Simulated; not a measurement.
## Ti$_{12}$H: single-point calculation

The run: single-point calculation of Ti$_{12}$H (slab, 13 atoms in the cell). Method and program: DFT, PBEsol, plane waves, PAW, no spin polarisation.

The structure derives from a Materials Project entry. Figures and captions count atoms from 1; the log counts them from 0 in places.

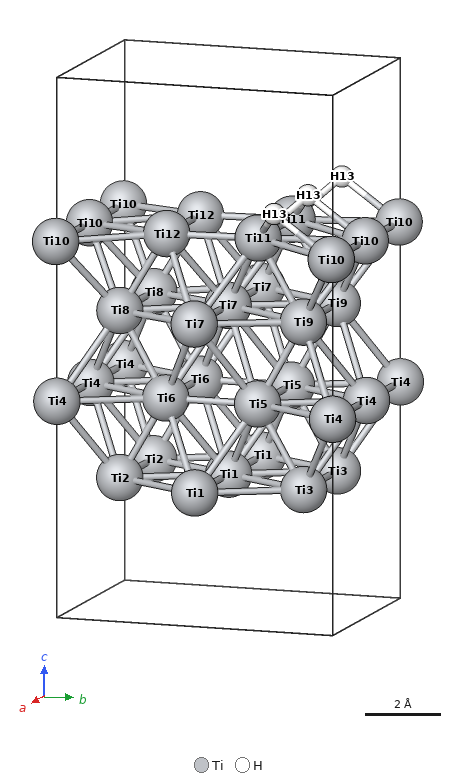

The structure (ball-and-stick view of the 2 × 1 repeat of the cell, with the vacuum cut short, seen slightly off an axis; atoms are numbered from 1 in the order of the input).

Input:
```yaml
crystal:
  lattice:
    - [2.7987936508, 0.0, 0.0]
    - [0.0, 7.8207117913, 0.0]
    - [0.0, 0.0, 25.7729350869]
  atoms:
    - { symbol: Ti, position: [0.0, 0.5, 0.3298033372] }
    - { symbol: Ti, position: [0.5, 0.1666666667, 0.3298033372] }
    - { symbol: Ti, position: [0.5, 0.8333333333, 0.3298033372] }
    - { symbol: Ti, position: [0.0, 0.0, 0.4174008506] }
    - { symbol: Ti, position: [0.5, 0.6666666667, 0.4174008506] }
    - { symbol: Ti, position: [0.5, 0.3333333333, 0.4174008506] }
    - { symbol: Ti, position: [0.0, 0.4982400908, 0.5088038209] }
    - { symbol: Ti, position: [0.5, 0.1671783532, 0.506965747] }
    - { symbol: Ti, position: [0.5, 0.8325322641, 0.5073185555] }
    - { symbol: Ti, position: [0.0, -0.0045934283, 0.5867686765] }
    - { symbol: Ti, position: [0.5, 0.6686371615, 0.5933919743] }
    - { symbol: Ti, position: [0.5, 0.3367522752, 0.5917316675] }
    - { symbol: H, position: [0.0, 0.7878335247, 0.6310290043] }
kpoints:
  mp_grid: { grid: [10, 4, 1] }
hamiltonian:
  xc: pbesol
scf:
  occupations: { method: gaussian, width: 0.1 }
  convergence: { dr2_threshold: 1.0e-08 }
output:
  forces: true
  eigenvalues: true
efield:
  axis: 3
  dipole_correction: true
  ramp_width: 0.04
accuracy: high
```

Run as:
```bash
dft run input.yaml --threads 2 --pin off --max-ram 5120MiB --backend cpu --events-out ev --progress --plain --runs-dir out
```

Log:
```
Engine: dft, x86_64-unknown-linux-gnu
Pseudopotentials: kind: paw
Pseudopotential: Ti, paw, valence charge 12, recommended cutoff 420 eV (normal), Ti.paw
Pseudopotential: H, paw, valence charge 1, recommended cutoff 420 eV (normal), H.paw
Functional definition: PBEsol
  exchange = pbesol_x
  correlation = pbesol_c
Crystal: 13 atoms, lattice volume = 564.132 Å³
Basis set: ecut = 420 eV, 11045 PW (Γ), exchange–correlation on 48×128×400 points (8 copies of the dense FFT grid, shifted against one another)
Bands: 87, of which v1, the nominal top of the filled ones, is band 73 counted from 1 (72 counted from 0)
Symmetry: 2 space group operations
Space group: Pm (ITA 6), of the structure as read, at distance tolerance 8.3e-5 Å
k-points: 18 of 40 (time reversal used)
Non-local potential: Ti, projectors of the file, l = 0: 3, l = 1: 2, l = 2: 3, l = 3: 1
Non-local potential: H, projectors of the file, l = 0: 2, l = 1: 1
PAW form: soft (Blöchl's): semilocal exchange-correlation on the pseudo side does not see the compensation charge
PAW frozen core: Ti, regenerated for the run's functional, and the local potential with it (the file was generated under x = pbe(κ = 0.804, μ = 0.2195149727645171), c = pbe(β = 0.06672455060314922))
PAW one-centre angular grid: Ti, 590 points (default); XC on 64 Gauss nodes
PAW one-centre angular grid: H, 110 points (default); XC on 64 Gauss nodes
Initial density: superposition of atomic densities (neutral atoms: chi_scale 0, normalization atom), corrected by the library's trained network
Initial wavefunctions: pseudopotential atomic-orbital guess
Functional: x = pbesol(κ = 0.804, μ = 0.12345679012345678), c = pbesol(β = 0.046)
SCF iter   1: F=—  HF=-29697.659136 eV  |F-HF|=—  |Δ(HF+E_count)|=         —  Δρ=7.69e-3  dr2=5.94e-1  ethr=1.77e-3  p=0.014 e·Å  D=4.35e-3 V/Å  ΔV_dip=-0.11 eV  dr2_dipole=1.36e-2  V_vac-E_F(+/−)=4.22/4.33 eV  ⟨swp⟩=9.5  Hψ=7247  notcnv=0
efield: sawtooth ramp at fractional position 0.9604 (placed from the atoms, in the widest stretch of the axis that holds none; the zero of the levels goes with the place), width 0.0400; the density the first Hamiltonian is built on has a dipole p = 0.014 e·Å; the dipole correction subtracts the counter field D = 4.35e-3 V/Å, which shifts the + side's vacuum level by -0.11 eV against the − side's; the planar-averaged density in the ramp window peaks in size at 2.1e-5 e/Å³
preconditioner: auto → LDOS  [metal: Δε(μ)=0.016 eV  Ē_g=2.370 eV  σ=0.100 eV  W_gap=0.09  n_scr=76 (ndim 8)  ℏωp=10.9 eV  f_vac=0.574  D(μ)=16.37/eV (n_scr^D=84)  β→1.0]
SCF iter   2: F=—  HF=-29697.624456 eV  |F-HF|=—  |Δ(HF+E_count)|=   3.47e-2  Δρ=5.81e-3  dr2=4.55e-1  ethr=4.10e-4  p=0.006 e·Å  D=1.98e-3 V/Å  ΔV_dip=-0.05 eV  dr2_dipole=7.33e-3  V_vac-E_F(+/−)=4.49/4.54 eV  ⟨swp⟩=3.6  Hψ=3776  notcnv=0  defer=61
SCF iter   3: F=—  HF=-29697.586925 eV  |F-HF|=—  |Δ(HF+E_count)|=   3.75e-2  Δρ=1.04e-3  dr2=1.29e-2  ethr=3.14e-4  p=0.005 e·Å  D=1.56e-3 V/Å  ΔV_dip=-0.04 eV  dr2_dipole=1.41e-5  V_vac-E_F(+/−)=4.46/4.50 eV  ⟨swp⟩=2.1  Hψ=2028  notcnv=0  defer=61
SCF iter   4: F=—  HF=-29697.587030 eV  |F-HF|=—  |Δ(HF+E_count)|=   1.05e-4  Δρ=5.51e-4  dr2=4.79e-3  ethr=8.91e-6  p=0.004 e·Å  D=1.29e-3 V/Å  ΔV_dip=-0.03 eV  dr2_dipole=2.32e-4  V_vac-E_F(+/−)=4.47/4.51 eV  ⟨swp⟩=2.6  Hψ=2007  notcnv=0  defer=61
SCF iter   5: F=—  HF=-29697.586867 eV  |F-HF|=—  |Δ(HF+E_count)|=   1.62e-4  Δρ=1.76e-4  dr2=4.22e-4  ethr=3.30e-6  p=0.004 e·Å  D=1.13e-3 V/Å  ΔV_dip=-0.03 eV  dr2_dipole=6.07e-5  V_vac-E_F(+/−)=4.48/4.51 eV  ⟨swp⟩=2.0  Hψ=1780  notcnv=0  defer=61
SCF iter   6: F=—  HF=-29697.586884 eV  |F-HF|=—  |Δ(HF+E_count)|=   1.70e-5  Δρ=8.66e-5  dr2=9.42e-5  ethr=2.91e-7  p=0.003 e·Å  D=9.63e-4 V/Å  ΔV_dip=-0.02 eV  dr2_dipole=3.98e-6  V_vac-E_F(+/−)=4.48/4.51 eV  ⟨swp⟩=2.3  Hψ=1980  notcnv=0  defer=61
SCF iter   7: F=—  HF=-29697.586879 eV  |F-HF|=—  |Δ(HF+E_count)|=   4.87e-6  Δρ=3.20e-5  dr2=1.22e-5  ethr=6.50e-8  p=0.003 e·Å  D=8.55e-4 V/Å  ΔV_dip=-0.02 eV  dr2_dipole=1.04e-7  V_vac-E_F(+/−)=4.49/4.51 eV  ⟨swp⟩=2.0  Hψ=1875  notcnv=0  defer=61
SCF iter   8: F=—  HF=-29697.586904 eV  |F-HF|=—  |Δ(HF+E_count)|=   2.42e-5  Δρ=1.19e-5  dr2=1.75e-6  ethr=8.42e-9  p=0.002 e·Å  D=7.90e-4 V/Å  ΔV_dip=-0.02 eV  dr2_dipole=2.51e-8  V_vac-E_F(+/−)=4.49/4.51 eV  ⟨swp⟩=2.6  Hψ=2273  notcnv=0  defer=61
SCF iter   9: F=—  HF=-29697.586904 eV  |F-HF|=—  |Δ(HF+E_count)|=   5.89e-7  Δρ=5.32e-6  dr2=3.47e-7  ethr=1.21e-9  p=0.002 e·Å  D=7.61e-4 V/Å  ΔV_dip=-0.02 eV  dr2_dipole=9.18e-9  V_vac-E_F(+/−)=4.49/4.51 eV  ⟨swp⟩=2.2  Hψ=2047  notcnv=0  defer=61
SCF iter  10: F=—  HF=-29697.586904 eV  |F-HF|=—  |Δ(HF+E_count)|=   1.50e-7  Δρ=2.35e-6  dr2=4.61e-8  ethr=2.39e-10  p=0.002 e·Å  D=7.48e-4 V/Å  ΔV_dip=-0.02 eV  dr2_dipole=1.45e-10  V_vac-E_F(+/−)=4.49/4.51 eV  ⟨swp⟩=2.3  Hψ=2070  notcnv=0  defer=61
SCF iter  11: F=-29697.586904 eV  HF=-29697.586904 eV  |F-HF|=2.20e-8  |Δ(HF+E_count)|=   4.57e-8  Δρ=8.06e-7  dr2=4.09e-9  ethr=6.90e-12  p=0.002 e·Å  D=7.44e-4 V/Å  ΔV_dip=-0.02 eV  dr2_dipole=1.56e-10  V_vac-E_F(+/−)=4.49/4.51 eV  ⟨swp⟩=24.7  Hψ=6926  notcnv=0
the search or the solves at the SCF's close seem to have found levels that the self-consistency loop had missed (the run counts 2). By its estimate they hold under 1e-12 electrons; where the run keeps them, the occupations were computed again with them
SCF 1 converged in 11 iterations: F = -29697.586904 eV  dr2 = 4.09e-9
  greatest PAW one-centre occupation: 0.999 electrons in one spin orbital (limit 2), on the Ti atom at site 6 (counted from 0), in its partial waves of l = 0
```

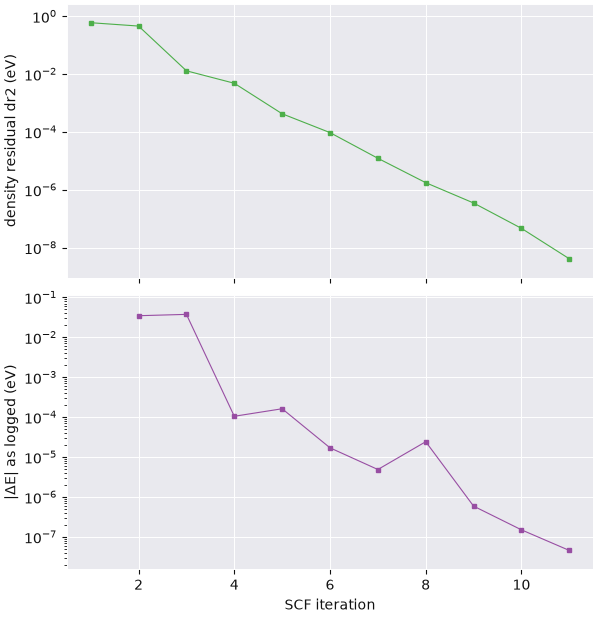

Convergence of the self-consistent field: density residual dr2 and size of the energy change against the SCF iteration. The residual falls at every step.

```
SCF converged after 11 iterations
Free energy (F): -29697.586904 eV
Harris-Foulkes:  -29697.586904 eV  (|F-HF|=2.20e-8)
Internal energy: -29697.500796 eV  (E = F + TS)
E sigma→0 (E₀):  -29697.543850 eV
Entropy (-TS):   -0.086108 eV (-6.624 meV/atom)
Fermi energy:    2.141216 eV
Dipole field:    D = 0.000734 V/Å  (p = 0.002289 e·Å, saw-weighted, corrected)
Work function:   Φ+ = 4.4885 eV   Φ− = 4.5075 eV
Levels:          The Fermi level and band energies are counted from a zero that moves with the ramp; work functions are not
--- Per-component energies (eV) ---
  E_band       = -3479.232753
  E_kinetic    = 3284.936867
  E_local      = -170065.366900  (includes V_loc(G=0)·N_el)
  E_nonlocal   = 120.883399
  E_hartree    = 83348.921137
  E_xc         = -1165.584483
  E_vxc        = -1464.740931  (∫ρ·V_xc dr)
  E_paw        = -12274.145426  (= ΣΔE_a)
  E_vpaw       = -2052.845528  (= ΣTr[D̂ρ^β])
  E_aug_tail   = 0.000246  (compensation charges beyond the density's cutoff)
  E_efield     = 0.000001  (sawtooth field / dipole correction)
  E_vefield    = 0.049006  (∫n·V_field dr)
  E_ewald      = 67051.181751
  E_core_change = 1.672612  (= ΣΔE_core)
  E_smearing   = -0.086108  (= −TS)
  E_closure    = -0.000000  (closes the sum)
  Σ components = -29697.586904   (vs F -29697.586904, Δ=0.00e0)
--- Forces (eV/Å), atoms counted from 1 ---
  atom   1  Ti     0.00000000    -0.00324243     0.61907129
  atom   2  Ti     0.00000000    -0.01880858     0.39540083
  atom   3  Ti     0.00000000     0.01619319     0.41339516
  atom   4  Ti    -0.00000000     0.01446118    -0.61335530
  atom   5  Ti    -0.00000000    -0.17497284    -0.42764458
  atom   6  Ti    -0.00000000     0.16419939    -0.41409145
  atom   7  Ti     0.00000000     0.00484300     0.00098027
  atom   8  Ti     0.00000000    -0.01180778     0.01181611
  atom   9  Ti    -0.00000000     0.00543102     0.00551353
  atom  10  Ti     0.00000000     0.00260165     0.00510576
  atom  11  Ti     0.00000000    -0.01258628     0.00201449
  atom  12  Ti    -0.00000000     0.01199546     0.00191022
  atom  13  H     -0.00000000     0.00169582    -0.00007884
  max |Σ_I F_I| component: 3.75e-5 eV/Å
--- Band table (eV; the first three rows and the last of 18) ---
  k-point 0: bands = ["-54.5303", "-54.4884", "-54.3481", "-54.3125", "-54.2852", "-54.2346", "-54.2338", "-54.1874", "-54.1063", "-54.0421", "-54.0224", "-53.9568", "-31.0728", "-31.0050", "-30.9831", "-30.9645", "-30.9579", "-30.9524", "-30.8762", "-30.8647", "-30.8505", "-30.8306", "-30.7289", "-30.6956", "-30.6531", "-30.6067", "-30.5873", "-30.5370", "-30.5306", "-30.4351", "-30.4331", "-30.4159", "-30.3921", "-30.3787", "-30.3644", "-30.3481", "-30.3256", "-30.3197", "-30.2936", "-30.2876", "-30.2105", "-30.1867", "-30.1819", "-30.1576", "-30.1527", "-30.1173", "-30.1026", "-30.0618", "-3.9857", "-3.2689", "-2.1406", "-1.3304", "-1.2326", "-1.0322", "-0.7237", "-0.6209", "-0.3131", "-0.1683", "0.1352", "0.5156", "1.1626", "1.2714", "1.3647", "1.6513", "1.6941", "1.7279", "1.7661", "1.8068", "1.8170", "1.8693", "1.9238", "1.9908", "2.0830", "2.0897", "2.1687", "2.3406", "2.4558", "2.5351", "2.5614", "2.6176", "2.6967", "2.8021", "2.8706", "3.0012", "3.3578", "3.4632", "3.5098"]
  k-point 1: bands = ["-54.5299", "-54.4879", "-54.3477", "-54.3135", "-54.2860", "-54.2363", "-54.2330", "-54.1872", "-54.1044", "-54.0506", "-54.0118", "-53.9597", "-31.0762", "-31.0496", "-31.0135", "-30.9971", "-30.9712", "-30.9336", "-30.8848", "-30.8652", "-30.8081", "-30.7821", "-30.7157", "-30.6639", "-30.6194", "-30.5883", "-30.5865", "-30.5375", "-30.5294", "-30.4537", "-30.4360", "-30.4140", "-30.3959", "-30.3770", "-30.3761", "-30.3480", "-30.3253", "-30.3167", "-30.3003", "-30.2941", "-30.2133", "-30.1861", "-30.1814", "-30.1650", "-30.1507", "-30.1176", "-30.1072", "-30.0820", "-3.8774", "-3.1534", "-2.1912", "-1.9520", "-1.2550", "-0.8050", "-0.6173", "-0.4118", "-0.3272", "-0.0883", "0.1261", "0.4215", "0.9847", "1.2415", "1.2775", "1.4222", "1.4907", "1.6294", "1.6836", "1.7200", "1.7628", "1.9009", "2.0155", "2.1425", "2.1787", "2.2914", "2.3110", "2.3871", "2.4854", "2.5895", "2.6227", "2.6684", "2.7708", "2.8831", "2.9828", "3.0727", "3.3394", "3.3653", "3.3794"]
  k-point 2: bands = ["-54.5296", "-54.4874", "-54.3473", "-54.3144", "-54.2868", "-54.2374", "-54.2327", "-54.1869", "-54.1023", "-54.0564", "-54.0035", "-53.9632", "-31.0898", "-31.0747", "-31.0274", "-31.0072", "-30.9693", "-30.9626", "-30.8886", "-30.8795", "-30.7407", "-30.7270", "-30.7089", "-30.6739", "-30.5857", "-30.5776", "-30.5586", "-30.5281", "-30.5199", "-30.4952", "-30.4388", "-30.4196", "-30.3994", "-30.3907", "-30.3738", "-30.3478", "-30.3256", "-30.3139", "-30.3001", "-30.2947", "-30.2157", "-30.1997", "-30.1811", "-30.1649", "-30.1486", "-30.1181", "-30.1103", "-30.1057", "-3.7421", "-2.8968", "-2.6765", "-1.9272", "-1.4715", "-0.7688", "-0.4434", "-0.3345", "-0.1667", "-0.1152", "0.1057", "0.3332", "0.7712", "1.1434", "1.2002", "1.3600", "1.4513", "1.6331", "1.6875", "1.7081", "1.7461", "1.8949", "1.9823", "2.0892", "2.2234", "2.3312", "2.4375", "2.4803", "2.5658", "2.6081", "2.6687", "2.7248", "2.7949", "2.8361", "3.1310", "3.2605", "3.2893", "3.3079", "3.3731"]
  k-point 17: bands = ["-54.4625", "-54.4162", "-54.2647", "-54.2377", "-54.2220", "-54.1959", "-54.1731", "-54.1265", "-54.0402", "-53.9957", "-53.9416", "-53.9005", "-31.1106", "-31.0876", "-31.0106", "-30.9958", "-30.9637", "-30.9491", "-30.9339", "-30.9240", "-30.8807", "-30.8612", "-30.8534", "-30.8441", "-30.7912", "-30.7782", "-30.7717", "-30.7582", "-30.7401", "-30.7014", "-30.6489", "-30.6354", "-30.6317", "-30.6149", "-30.6042", "-30.5688", "-30.5665", "-30.5567", "-30.5258", "-30.5071", "-30.3791", "-30.3407", "-30.2720", "-30.2405", "-30.1549", "-30.1375", "-30.0823", "-30.0576", "-2.1684", "-0.2977", "-0.2284", "-0.1474", "-0.1290", "0.0340", "0.1018", "0.1546", "0.2110", "0.3010", "0.3040", "0.4640", "0.5716", "0.8109", "0.8534", "0.9058", "0.9145", "0.9390", "1.1121", "1.4731", "1.4945", "1.6847", "2.1261", "2.3365", "2.4113", "2.4643", "2.4707", "2.4990", "2.7179", "2.7839", "3.0912", "3.0996", "3.1394", "3.1560", "3.2964", "3.3406", "3.3667", "3.5385", "3.5556"]
```

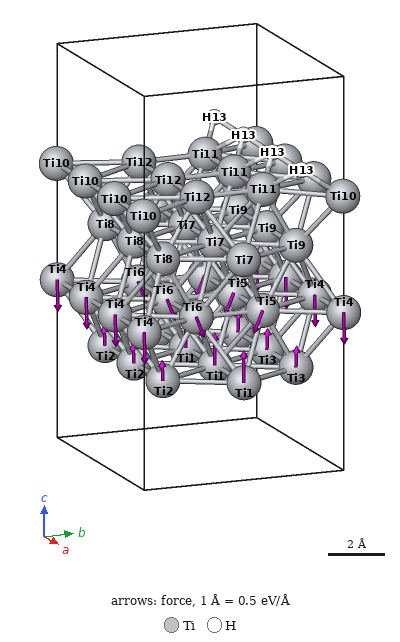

Forces on the atoms as pink arrows (ball-and-stick view of the 3 × 1 repeat of the cell, with the vacuum cut short, seen slightly off an axis; atoms are numbered from 1 in the order of the input); the smallest are left out. The largest act on Ti1 (0.62 eV/Å); Ti4 (0.61 eV/Å); Ti5 (0.46 eV/Å); Ti6 (0.45 eV/Å), among others. The geometry is not a stationary point of this energy.

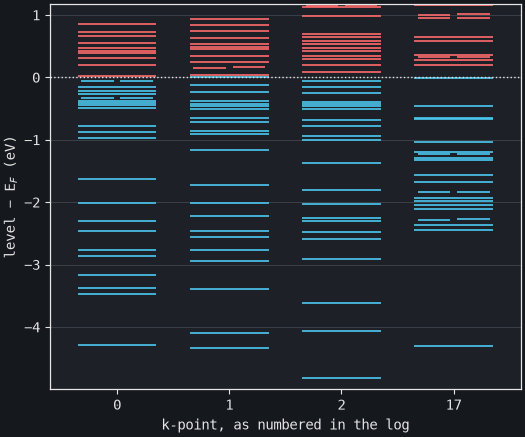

Kohn–Sham levels near the Fermi level (dotted) at the few k-points that the log prints; levels within 0.02 eV of each other stand side by side. The system is metallic on the full mesh.

Key numbers:

| quantity | value |
| --- | --- |
| outcome | converged |
| electrons treated | 145 |
| free energy | −29697.5869 eV |
| Fermi energy | 2.141 eV |
| gap on the k-point mesh | none (metallic) |
| largest force (length of the vector) | 0.619 eV/Å |
| hardware | 2 threads of Intel Xeon @ 2.70GHz, 189 GiB of memory available, shared host |
| wall time | 86 s (CPU time 2.8 min) |
| peak memory | 1.3 GiB |

Remarks:

Settings chosen away from the usual ones: accuracy set to high; scf.convergence.dr2_threshold set to 1e-08; basis.ecutwfc removed.
